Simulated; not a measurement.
# The crystal structure of K₂BiF₅

K₂BiF₅ (space group Pnma, No. 62), with a = 11.198 Å, b = 7.514 Å and c = 6.615 Å. The picture shows the structure after relaxing cell and atoms with r²SCAN.

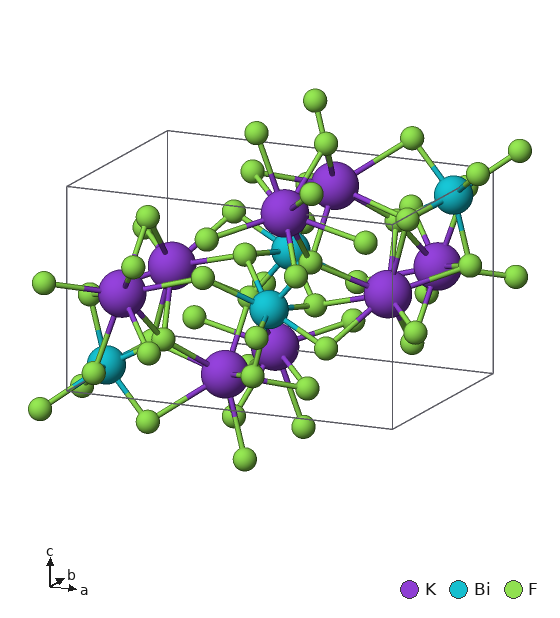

Thin lines mark the conventional cell. Atoms beyond the cell are drawn where they complete the neighbours of those inside.

## Read from the plot

1. How many F atoms surround each K, and how far away?
2. How many F atoms surround each Bi, and how far away?

## Answers

1. Eight F, seven at 2.69–2.80 Å and one at 2.90 Å.
2. Seven F, five at 2.20–2.29 Å and two at 2.53 Å.

The structure is taken as given: this run doesn't tell whether it is the form that the compound takes at room conditions.

The run (cell relaxation, r2SCAN, K2BiF5, 32 atoms, k-mesh 3×4×4, cutoff 500 eV) took 2 min on 4 threads of AMD EPYC 9R45 (Zen 5), shared host.
